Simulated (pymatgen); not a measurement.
# Site occupancy in a powder pattern: Zn for Co in CaCo₂O₄

CaCo₂O₄ in the orthorhombic space group Cmcm, with a = 3.117 Å, b = 9.897 Å and c = 9.785 Å (computed by DFT). Kinematic patterns for neutrons of 1 Å, with 50 % of the Co atoms replaced at random by Zn. Each pattern is scaled to its strongest line.

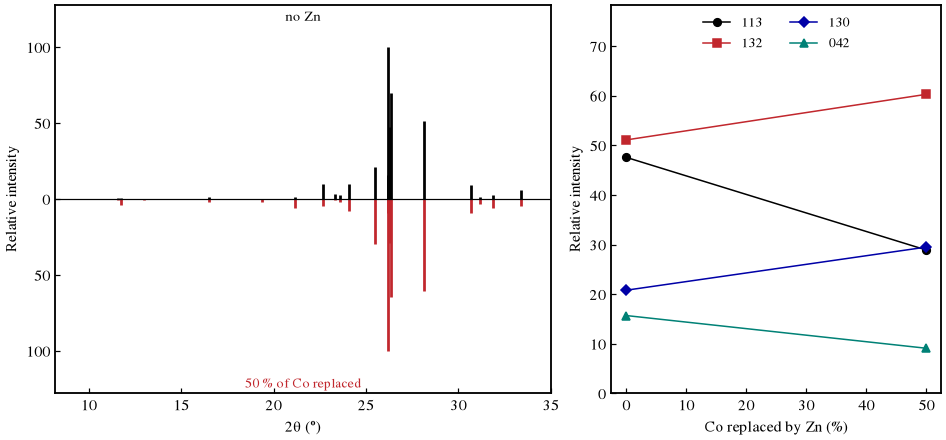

(113) at 26.31° changes most, from 48 % of the strongest line to 29 %. For neutrons Co has a scattering length of 2.5 fm and Zn one of 5.7 fm, so the site's average goes to 4.1 fm. The cell was kept fixed, so the lines stay where they are; in a real solid solution the lattice constants would change too and shift them. Whether CaCo₂O₄ takes this structure at room conditions isn't tested here.

Measured cost of the runs behind these results (pymatgen, neutron powder pattern, CaCo2O4): 2 runs, 1.4 to 1.6 s each, on 1 thread of Arm Neoverse V1, shared host.
